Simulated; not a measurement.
# Be: candidate structures

Which of 2 starting structures gives the lowest energy for Be? Each is relaxed alike.

Program: an electronic-structure code. Level of theory: DFT PBEsol, scalar-relativistic, plane waves, PAW. These are calculated values, not measurements.

### Step 1. The starting structure

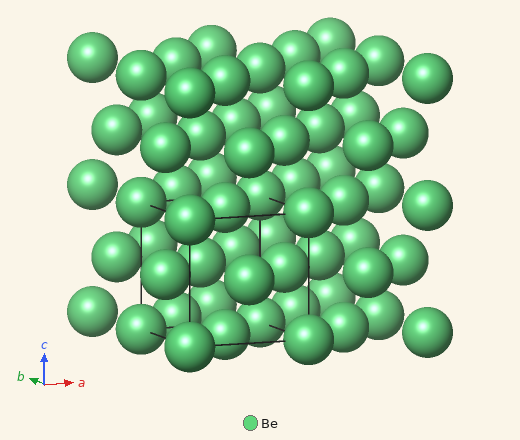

The starting structure, seen slightly off an axis (beryllium green). 2×2×2 cells are drawn. Atoms on the faces are drawn again on the opposite ones. The cell drawn here is the conventional one.

Coordinates:

```cif
data_structure
_symmetry_space_group_name_H-M 'P 1'
_symmetry_Int_Tables_number 1
_cell_length_a 2.2768
_cell_length_b 2.2768
_cell_length_c 2.2768
_cell_angle_alpha 60.000
_cell_angle_beta 60.000
_cell_angle_gamma 60.000
_cell_volume 8.35
loop_
_atom_site_label
_atom_site_type_symbol
_atom_site_fract_x
_atom_site_fract_y
_atom_site_fract_z
_atom_site_occupancy
Be1 Be 0.00000 0.00000 0.00000 1
```

This is candidate A: fcc type (Fm-3m, No. 225).

### Step 2. Quick check of gap, pressure and forces (candidate A)

File input.yaml:

```yaml
crystal:
  lattice:
    - [0.0, 1.6099113732, 1.6099113732]
    - [1.6099113732, 0.0, 1.6099113732]
    - [1.6099113732, 1.6099113732, 0.0]
  atoms:
    - { symbol: Be, position: [0.0, 0.0, 0.0] }
basis:
  ecutwfc: 420
kpoints:
  mp_grid: { grid: [10, 10, 10] }
hamiltonian:
  xc: pbesol
scf:
  occupations: { method: gaussian, width: 0.1 }
  lower_state_search: "off"
output:
  forces: true
  stress: true
  eigenvalues: true
```

Output, cut to the lines that bear on the results:

```text
[...]
SCF converged after 6 iterations
Free energy (F): -90.250065 eV
[...]
E sigma→0 (E₀):  -90.249905 eV
Entropy (-TS):   -0.000320 eV (-0.320 meV/atom)
Fermi energy:    7.887310 eV
[...]
--- Forces (eV/Å), atoms counted from 1 ---
  atom   1  Be     0.00000000     0.00000000     0.00000000
[...]
--- Stress (GPa, compression-positive) ---
       -7.657025       0.000000      -0.000000
        0.000000      -7.657025      -0.000000
        0.000000       0.000000      -7.657025
  P = ⅓ Tr σ = -7.6570 GPa (-76.570 kbar)
--- Band table (eV; the first three rows and the last of 47) ---
  k-point 0: bands = ["-3.4290", "26.6428", "26.6428", "26.6428", "36.1140"]
[...]
```

Run time: 0.43 s. Hardware: 1 thread of an Arm CPU, shared host; peak memory 0.23 GiB.

From the probe: pressure -7.7 GPa, largest force 0.00 eV/Å, gap on this mesh 0.19 eV. Stress or forces are large, so a loose relaxation on a coarse mesh comes first.

### Step 3. A loose first relaxation (candidate A)

Edit input.yaml of step 2 so:

```diff
@@ -20 +20,6 @@
   eigenvalues: true
+relax:
+  adjacent_minimum: "off"
+  f_tol: 0.04
+  max_steps: 70
+  cell: { stress_tol: 0.4 }
```

Output:

```text
Warning: RAYON_NUM_THREADS=1 ignored (pool sized by the plan → 1); use --threads N
Engine: dft, aarch64-unknown-linux-gnu
Pseudopotentials: kind: paw
Pseudopotential: Be, paw, valence charge 2, recommended cutoff 420 eV (normal), Be.paw
Functional definition: PBEsol
  exchange = pbesol_x
  correlation = pbesol_c
Crystal: 1 atoms, lattice volume = 8.345 Å³
Basis set: ecut = 420 eV, 169 PW (Γ), exchange–correlation on 32×32×32 points (8 copies of the dense FFT grid, shifted against one another)
Bands: 5, of which v1, the nominal top of the filled ones, is band 1 counted from 1 (0 counted from 0)
Symmetry: 48 space group operations
Space group: Fm-3m (ITA 225), of the structure as read, at distance tolerance 2.0e-5 Å
k-points: 47 of 1000
Non-local potential: Be, projectors of the file, l = 0: 2, l = 1: 2, l = 2: 1
PAW form: soft (Blöchl's): semilocal exchange-correlation on the pseudo side does not see the compensation charge
PAW frozen core: Be, regenerated for the run's functional, and the local potential with it (the file was generated under x = pbe(κ = 0.804, μ = 0.2195149727645171), c = pbe(β = 0.06672455060314922))
PAW one-centre angular grid: Be, 110 points (default); XC on 64 Gauss nodes
Initial density: superposition of atomic densities (neutral atoms: chi_scale 0, normalization atom), corrected by the library's trained network
Initial wavefunctions: pseudopotential atomic-orbital guess
Functional: x = pbesol(κ = 0.804, μ = 0.12345679012345678), c = pbesol(β = 0.046)
SCF iter   1: F=—  HF=-90.250128 eV  |F-HF|=—  |Δ(HF+E_count)|=         —  Δρ=1.92e-3  dr2=1.88e-4  ethr=1.77e-3  ⟨swp⟩=4.9  Hψ=2195  notcnv=0
preconditioner: auto → none  [insulator: Δε(μ)=0.186 eV  Ē_g=17.858 eV  σ=0.100 eV  W_gap=0.79  n_scr=0 (ndim 8)  ℏωp=18.2 eV  f_vac=0.000  D(μ)=0.06/eV (n_scr^D=0)  ε∞_Penn≈2.0]
SCF iter   2: F=—  HF=-90.250069 eV  |F-HF|=—  |Δ(HF+E_count)|=   5.89e-5  Δρ=9.49e-4  dr2=4.53e-5  ethr=9.38e-6  ⟨swp⟩=1.2  Hψ=620  notcnv=0
SCF iter   3: F=—  HF=-90.250065 eV  |F-HF|=—  |Δ(HF+E_count)|=   3.86e-6  Δρ=1.96e-5  dr2=2.34e-8  ethr=2.26e-6  ⟨swp⟩=1.0  Hψ=235  notcnv=0
iter 4 did not close the SCF: its close was put off for the readings that it lacked (scf_convergence_deferred on its scf_iter line)
SCF iter   4: F=-90.250065 eV  HF=-90.250065 eV  |F-HF|=1.41e-10  |Δ(HF+E_count)|=   3.73e-8  Δρ=2.19e-6  dr2=2.71e-10  ethr=1.17e-9  ⟨swp⟩=1.9  Hψ=278  notcnv=0
iter 5 did not close the SCF: its close was put off for the readings that it lacked (scf_convergence_deferred on its scf_iter line)
SCF iter   5: F=-90.250065 eV  HF=-90.250065 eV  |F-HF|=2.26e-12  |Δ(HF+E_count)|=  7.91e-11  Δρ=2.70e-7  dr2=4.34e-12  ethr=1.36e-11  ⟨swp⟩=1.0  Hψ=237  notcnv=0
SCF iter   6: F=-90.250065 eV  HF=-90.250065 eV  |F-HF|=0.00e0  |Δ(HF+E_count)|=  2.16e-12  Δρ=1.72e-8  dr2=1.83e-14  ethr=1.00e-12  ⟨swp⟩=1.0  Hψ=564  notcnv=0
SCF 1 converged in 6 iterations: F = -90.250065 eV  dr2 = 1.83e-14
relax step   1: F+E_penalty+E_count = -90.25006510 eV  Δ(F+E_penalty+E_count) = +0.000e0 eV  max|allowed force component| = 0.000e0 eV/Å  Δτ_max = 0.0000 Å  P = -7.657 GPa  Ω = 8.345 Å³  (6 SCF iters, dr2 threshold 1.00e-7 eV, accepted)
Crystal: 1 atoms, lattice volume = 8.012 Å³
Initial density: handed on by an earlier stage of this run
Initial wavefunctions: those handed on with the density
iter 1 solved again at ethr=8.87e-7 eV; its pass at ethr=3.10e-3 eV (dr2=1.77e-5 eV) is discarded
SCF iter   1: F=—  HF=-90.261754 eV  |F-HF|=—  |Δ(HF+E_count)|=         —  Δρ=8.50e-4  dr2=1.79e-5  ethr=8.87e-7  ⟨swp⟩=2.1  Hψ=2551  notcnv=0
preconditioner: auto → none  [insulator: Δε(μ)=0.317 eV  Ē_g=18.379 eV  σ=0.100 eV  W_gap=0.97  n_scr=0 (ndim 8)  ℏωp=18.6 eV  f_vac=0.000  D(μ)=0.01/eV (n_scr^D=0)  ε∞_Penn≈2.0]
SCF iter   2: F=—  HF=-90.261769 eV  |F-HF|=—  |Δ(HF+E_count)|=   1.54e-5  Δρ=4.24e-4  dr2=4.33e-6  ethr=8.87e-7  ⟨swp⟩=1.0  Hψ=235  notcnv=0
SCF iter   3: F=-90.261769 eV  HF=-90.261769 eV  |F-HF|=3.47e-10  |Δ(HF+E_count)|=   2.48e-7  Δρ=4.43e-6  dr2=4.37e-10  ethr=5.00e-9  ⟨swp⟩=3.2  Hψ=768  notcnv=0
SCF 2 converged in 3 iterations: F = -90.261769 eV  dr2 = 4.37e-10
relax step   2: F+E_penalty+E_count = -90.26176917 eV  Δ(F+E_penalty+E_count) = -1.170e-2 eV  max|allowed force component| = 0.000e0 eV/Å  Δτ_max = 0.0000 Å  P = -3.412 GPa  Ω = 8.012 Å³  energy of the carried Pulay correction = +5.992e-5 eV  (3 SCF iters, dr2 threshold 1.00e-7 eV, accepted)
Crystal: 1 atoms, lattice volume = 7.764 Å³
iter 1 solved again at ethr=4.85e-7 eV; its pass at ethr=3.10e-3 eV (dr2=9.70e-6 eV) is discarded
SCF iter   1: F=—  HF=-90.264246 eV  |F-HF|=—  |Δ(HF+E_count)|=         —  Δρ=6.73e-4  dr2=9.78e-6  ethr=4.85e-7  ⟨swp⟩=2.6  Hψ=2539  notcnv=0
preconditioner: auto → none  [insulator: Δε(μ)=0.424 eV  Ē_g=18.794 eV  σ=0.100 eV  W_gap=1.00  n_scr=0 (ndim 8)  ℏωp=18.8 eV  f_vac=0.000  D(μ)=0.00/eV (n_scr^D=0)  ε∞_Penn≈2.0]
SCF iter   2: F=—  HF=-90.264260 eV  |F-HF|=—  |Δ(HF+E_count)|=   1.35e-5  Δρ=3.38e-4  dr2=2.42e-6  ethr=4.85e-7  ⟨swp⟩=1.0  Hψ=235  notcnv=0
SCF iter   3: F=-90.264260 eV  HF=-90.264260 eV  |F-HF|=1.40e-10  |Δ(HF+E_count)|=   6.72e-8  Δρ=2.93e-6  dr2=1.86e-10  ethr=5.00e-9  ⟨swp⟩=3.0  Hψ=656  notcnv=0
SCF 3 converged in 3 iterations: F = -90.264260 eV  dr2 = 1.86e-10
relax step   3: F+E_penalty+E_count = -90.26425987 eV  Δ(F+E_penalty+E_count) = -2.491e-3 eV  max|allowed force component| = 0.000e0 eV/Å  Δτ_max = 0.0000 Å  P = +0.353 GPa  Ω = 7.764 Å³  energy of the carried Pulay correction = +1.063e-4 eV  (3 SCF iters, dr2 threshold 1.00e-7 eV, accepted)
Basis set: ecut = 420 eV, 169 PW (Γ), exchange–correlation on 30×30×30 points (8 copies of the dense FFT grid, shifted against one another)
Initial wavefunctions: pseudopotential atomic-orbital guess (no wavefunctions were taken with the density)
iter 1 solved again at ethr=7.33e-10 eV; its pass at ethr=3.10e-3 eV (dr2=1.47e-8 eV) is discarded
SCF iter   1: F=—  HF=-90.264175 eV  |F-HF|=—  |Δ(HF+E_count)|=         —  Δρ=3.84e-5  dr2=1.19e-8  ethr=7.33e-10  ⟨swp⟩=3.2  Hψ=2940  notcnv=0
preconditioner: auto → none  [insulator: Δε(μ)=0.424 eV  Ē_g=18.795 eV  σ=0.100 eV  W_gap=1.00  n_scr=0 (ndim 8)  ℏωp=18.8 eV  f_vac=0.000  D(μ)=0.00/eV (n_scr^D=0)  ε∞_Penn≈2.0]
SCF iter   2: F=—  HF=-90.264187 eV  |F-HF|=—  |Δ(HF+E_count)|=   1.15e-5  Δρ=1.91e-5  dr2=2.96e-9  ethr=5.97e-10  ⟨swp⟩=1.0  Hψ=235  notcnv=0
SCF iter   3: F=-90.264187 eV  HF=-90.264187 eV  |F-HF|=1.56e-13  |Δ(HF+E_count)|=   7.93e-9  Δρ=4.80e-7  dr2=9.37e-12  ethr=3.20e-11  ⟨swp⟩=1.8  Hψ=650  notcnv=0
SCF 4 converged in 3 iterations: F = -90.264187 eV  dr2 = 9.37e-12
relax step   4: F+E_penalty+E_count = -90.26418682 eV  Δ(F+E_penalty+E_count) = +7.306e-5 eV  max|allowed force component| = 0.000e0 eV/Å  Δτ_max = 0.0000 Å  P = +0.335 GPa  Ω = 7.764 Å³  stress off target by 3.35e-1 GPa  SCF on the basis re-selected at this cell (its energy is not comparable with the rows above)  (3 SCF iters)
basis re-selected at this cell: Δ(F+E_penalty+E_count) = +7.306e-5 eV, ΔP = -0.018 GPa vs the last step (what re-selecting the basis moved, of the pressure what is left beyond the Pulay correction that the steps carried, after the strain that the cell walked since its last selection, with what the two solves' SCF thresholds leave and, on support functions, any second-order correction that the steps lacked; it is no measure of the basis error at this ecutwfc). The dense FFT grid was sized anew with the basis: this SCF ran on 15×15×15 points, the steps before it on 16×16×16, so part of this shift can come from that change (see relax.cell in the input reference). This SCF's stress stands 3.35e-1 GPa from its target on what of the cell is left free (relax.cell.stress_tol is 4.00e-1 GPa) and its largest allowed force component is 0.00e0 eV/Å (relax.f_tol is 4.00e-2 eV/Å): within both
SCF converged after 3 iterations
Free energy (F): -90.264187 eV
Harris-Foulkes:  -90.264187 eV  (|F-HF|=1.56e-13)
Internal energy: -90.264178 eV  (E = F + TS)
E sigma→0 (E₀):  -90.264183 eV
Entropy (-TS):   -0.000009 eV (-0.009 meV/atom)
Fermi energy:    8.642984 eV
--- Per-component energies (eV) ---
  E_band       = 6.406210
  E_kinetic    = 21.487893
  E_local      = 2.928954  (includes V_loc(G=0)·N_el)
  E_nonlocal   = 4.315950
  E_hartree    = 0.022942
  E_xc         = -19.796041
  E_vxc        = -21.014050  (∫ρ·V_xc dr)
  E_paw        = -57.225389  (= ΣΔE_a)
  E_vpaw       = -1.358422  (= ΣTr[D̂ρ^β])
  E_aug_tail   = -0.000001  (compensation charges beyond the density's cutoff)
  E_ewald      = -42.008018
  E_core_change = 0.009531  (= ΣΔE_core)
  E_smearing   = -0.000009  (= −TS)
  E_closure    = 0.000000  (closes the sum)
  Σ components = -90.264187   (vs F -90.264187, Δ=0.00e0)
--- Forces (eV/Å), atoms counted from 1 ---
  atom   1  Be    -0.00000000    -0.00000000     0.00000000
  max |Σ_I F_I| component: 4.11e-33 eV/Å
--- Stress (GPa, compression-positive) ---
        0.334915       0.000000       0.000000
        0.000000       0.334915       0.000000
        0.000000       0.000000       0.334915
  P = ⅓ Tr σ = 0.3349 GPa (3.349 kbar)
--- Band table (eV; the first three rows and the last of 47) ---
  k-point 0: bands = ["-3.1623", "28.4349", "28.4349", "28.4349", "38.0920"]
  k-point 1: bands = ["-2.8303", "25.9091", "27.9083", "27.9083", "36.3591"]
  k-point 2: bands = ["-1.8357", "20.7289", "26.9045", "26.9045", "36.8817"]
  k-point 46: bands = ["8.4190", "11.3208", "11.9775", "19.1313", "34.1548"]
--- Relaxed structure (3 steps of the walk, 3 accepted, 1 SCFs on fresh bases) ---
  F+E_penalty+E_count = -90.26418682 eV   max|allowed force component| = 0.000e0 eV/Å   (the final SCF, on the basis selected at the relaxed cell)
  cell:  # Å, volume = 7.7637 Å³
    - [-2.5492783202080754e-33, 1.5716139685497499, 1.5716139685497499]
    - [1.5716139685497499, -6.547553062270832e-33, 1.5716139685497499]
    - [1.5716139685497499, 1.5716139685497499, -6.4472379253732e-33]
  atoms:
    - { symbol: Be, position: [0.0, 0.0, 0.0] }
```

It took 1.6 s on 1 thread of an Arm CPU, shared host; peak memory 0.24 GiB.

Relaxation path:

```csv
step,E - E(step 1) (eV/cell),largest force component (eV/Å),pressure (GPa),volume (Å³)
1,0.0000,0.0000,-7.66,8.35
2,-0.0117,0.0000,-3.41,8.01
3,-0.0142,0.0000,0.35,7.76
4,-0.0141,0.0000,0.33,7.76
```

Step 1 is the start. Step 4 repeats the geometry before it on a plane-wave basis chosen anew for that cell, so its energy need not be comparable with the rows above.

Lengths and angles in the start's conventional setting:

|  | before | after | change |
| --- | --- | --- | --- |
| a (Å) | 3.220 | 3.143 | -2.4 % |
| b (Å) | 3.220 | 3.143 | -2.4 % |
| c (Å) | 3.220 | 3.143 | -2.4 % |
| volume (Å³/atom) | 8.35 | 7.76 | -7.0 % |
| shortest distance (Å) | 2.277 | 2.223 | -2.4 % |
| space group (0.01 Å) | Fm-3m | Fm-3m | same |

Forces and stress were held to the start's 48 operations: a distortion of lower symmetry was not tested.

### Step 4. Relaxing cell and atoms (candidate A)

File input.yaml:

```yaml
crystal:
  lattice:
    - [0.0, 1.5716139685, 1.5716139685]
    - [1.5716139685, 0.0, 1.5716139685]
    - [1.5716139685, 1.5716139685, 0.0]
  atoms:
    - { symbol: Be, position: [0.0, 0.0, 0.0] }
basis:
  ecutwfc: 420
kpoints:
  mp_grid: { grid: [20, 20, 20] }
hamiltonian:
  xc: pbesol
scf:
  occupations: { method: gaussian, width: 0.02 }
output:
  forces: true
  stress: true
  eigenvalues: true
relax:
  adjacent_minimum: "off"
  f_tol: 0.01
  max_steps: 80
  cell: { stress_tol: 0.05 }
```

Output, cut to the lines that bear on the results:

```text
Warning: RAYON_NUM_THREADS=1 ignored (pool sized by the plan → 1); use --threads N
[...]
[... 3 set-up lines as earlier in the session ...]
[...]
Crystal: 1 atoms, lattice volume = 7.764 Å³
Basis set: ecut = 420 eV, 169 PW (Γ), exchange–correlation on 30×30×30 points (8 copies of the dense FFT grid, shifted against one another)
[...]
--- Relaxed structure (3 steps of the walk, 3 accepted, 1 SCFs on fresh bases) ---
  F+E_penalty+E_count = -90.27081767 eV   max|allowed force component| = 0.000e0 eV/Å   (the final SCF, on the basis selected at the relaxed cell)
  cell:  # Å, volume = 7.7850 Å³
    - [-2.5476860164478134e-35, 1.5730536305626106, 1.5730536305626106]
    - [1.5730536305626106, 1.5908109755046077e-34, 1.5730536305626106]
    - [1.5730536305626106, 1.5730536305626106, -1.4586995228938889e-33]
  atoms:
    - { symbol: Be, position: [0.0, 0.0, 0.0] }
```

Wall time 5.5 s (1 thread of an Arm CPU, shared host); peak memory 0.26 GiB.

Relaxation path:

```
step  energy from step 1 (eV/cell)  largest force component (eV/Å)  pressure (GPa)  volume (Å³)
   1                        0.0000                          0.0000            0.35         7.76
   2                        0.0000                          0.0000            0.16         7.77
   3                        0.0000                          0.0000            0.00         7.79
   4                        0.0000                          0.0000            0.00         7.79
```

Step 1 is the start. Step 4 repeats the geometry before it on a plane-wave basis chosen anew for that cell, so its energy need not be comparable with the rows above.

Lengths and angles in the start's conventional setting:

|  | before | after | change |
| --- | --- | --- | --- |
| a (Å) | 3.143 | 3.146 | +0.1 % |
| b (Å) | 3.143 | 3.146 | +0.1 % |
| c (Å) | 3.143 | 3.146 | +0.1 % |
| volume (Å³/atom) | 7.76 | 7.79 | +0.3 % |
| shortest distance (Å) | 2.223 | 2.225 | +0.1 % |
| space group (0.01 Å) | Fm-3m | Fm-3m | same |

The run keeps the 48 symmetry operations of the start, so it could not have lowered the symmetry.

### Step 5. Second relaxation, mesh chosen anew (candidate A)

File input.yaml:

```yaml
crystal:
  lattice:
    - [0.0, 1.5730536306, 1.5730536306]
    - [1.5730536306, 0.0, 1.5730536306]
    - [1.5730536306, 1.5730536306, 0.0]
  atoms:
    - { symbol: Be, position: [0.0, 0.0, 0.0] }
basis:
  ecutwfc: 420
kpoints:
  mp_grid: { grid: [30, 30, 30] }
hamiltonian:
  xc: pbesol
scf:
  occupations: { method: gaussian, width: 0.1 }
output:
  forces: true
  stress: true
  eigenvalues: true
relax:
  adjacent_minimum: "off"
  f_tol: 0.01
  max_steps: 80
  cell: { stress_tol: 0.05 }
```

Output, cut to the lines that bear on the results:

```text
Warning: RAYON_NUM_THREADS=1 ignored (pool sized by the plan → 1); use --threads N
[...]
[... 3 set-up lines as earlier in the session ...]
[...]
Crystal: 1 atoms, lattice volume = 7.785 Å³
Basis set: ecut = 420 eV, 169 PW (Γ), exchange–correlation on 30×30×30 points (8 copies of the dense FFT grid, shifted against one another)
[...]
--- Relaxed structure (2 steps of the walk, 2 accepted, 1 SCFs on fresh bases) ---
  F+E_penalty+E_count = -90.27097455 eV   max|allowed force component| = 0.000e0 eV/Å   (the final SCF, on the basis selected at the relaxed cell)
  cell:  # Å, volume = 7.7868 Å³
    - [-3.853375099877289e-34, 1.573171878549873, 1.573171878549873]
    - [1.573171878549873, -7.643058049343385e-34, 1.573171878549873]
    - [1.573171878549873, 1.573171878549873, 2.229225264391824e-35]
  atoms:
    - { symbol: Be, position: [0.0, 0.0, 0.0] }
```

Wall time 12 s (1 thread of an Arm CPU, shared host); peak memory 0.33 GiB.

The steps of the relaxation:

```csv
step,E - E(step 1) (eV/cell),largest force component (eV/Å),pressure (GPa),volume (Å³)
1,0.0000,0.0000,0.05,7.79
2,0.0000,0.0000,0.03,7.79
3,0.0000,0.0000,0.03,7.79
```

Step 1 is the start. Step 3 repeats the geometry before it on a plane-wave basis chosen anew for that cell, so its energy need not be comparable with the rows above.

Lengths and angles in the start's conventional setting:

|  | before | after | change |
| --- | --- | --- | --- |
| a (Å) | 3.146 | 3.146 | 0.0 % |
| b (Å) | 3.146 | 3.146 | 0.0 % |
| c (Å) | 3.146 | 3.146 | 0.0 % |
| volume (Å³/atom) | 7.79 | 7.79 | 0.0 % |
| shortest distance (Å) | 2.225 | 2.225 | 0.0 % |
| space group (0.01 Å) | Fm-3m | Fm-3m | same |

The run keeps the 48 symmetry operations of the start, so it could not have lowered the symmetry.

### Step 6. Candidate B: indium (bct) type (I4/mmm, No. 139)

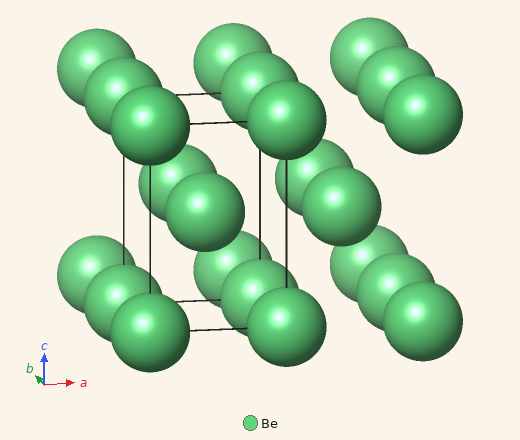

The start of candidate B, seen slightly off an axis (beryllium green); 2×2×1 cells, with atoms on the faces drawn twice.

```cif
data_structure
_symmetry_space_group_name_H-M 'P 1'
_symmetry_Int_Tables_number 1
_cell_length_a 2.2998
_cell_length_b 2.2998
_cell_length_c 2.2998
_cell_angle_alpha 122.442
_cell_angle_beta 122.442
_cell_angle_gamma 85.820
_cell_volume 8.26
loop_
_atom_site_label
_atom_site_type_symbol
_atom_site_fract_x
_atom_site_fract_y
_atom_site_fract_z
_atom_site_occupancy
Be1 Be 0.00000 0.00000 0.00000 1
```

### Step 7. Quick check of gap, pressure and forces (candidate B)

File input.yaml:

```yaml
crystal:
  lattice:
    - [-1.1071936767, 1.1071936767, 1.6844336601]
    - [1.1071936767, -1.1071936767, 1.6844336601]
    - [1.1071936767, 1.1071936767, -1.6844336601]
  atoms:
    - { symbol: Be, position: [0.0, 0.0, 0.0] }
basis:
  ecutwfc: 420
kpoints:
  mp_grid: { grid: [12, 12, 12] }
hamiltonian:
  xc: pbesol
scf:
  occupations: { method: gaussian, width: 0.1 }
  lower_state_search: "off"
output:
  forces: true
  stress: true
  eigenvalues: true
```

Output, cut to the lines that bear on the results:

```text
[...]
SCF converged after 6 iterations
Free energy (F): -90.246421 eV
[...]
E sigma→0 (E₀):  -90.246184 eV
Entropy (-TS):   -0.000474 eV (-0.474 meV/atom)
Fermi energy:    8.180264 eV
[...]
--- Forces (eV/Å), atoms counted from 1 ---
  atom   1  Be     0.00000000     0.00000000    -0.00000000
[...]
--- Stress (GPa, compression-positive) ---
       -0.856815       0.000000       0.000000
        0.000000      -0.856815       0.000000
        0.000000       0.000000     -17.053535
  P = ⅓ Tr σ = -6.2557 GPa (-62.557 kbar)
--- Band table (eV; the first three rows and the last of 163) ---
  k-point 0: bands = ["-3.3919", "26.8652", "26.9077", "26.9077", "36.0393"]
[...]
```

It took 0.92 s on 1 thread of an Arm CPU, shared host; peak memory 0.24 GiB.

The probe gives pressure -6.3 GPa, largest force 0.00 eV/Å, gap on this mesh none (metal). With stress or forces this large, a rough relaxation on a coarse mesh goes ahead of the careful one.

[end of part 1 of 3]
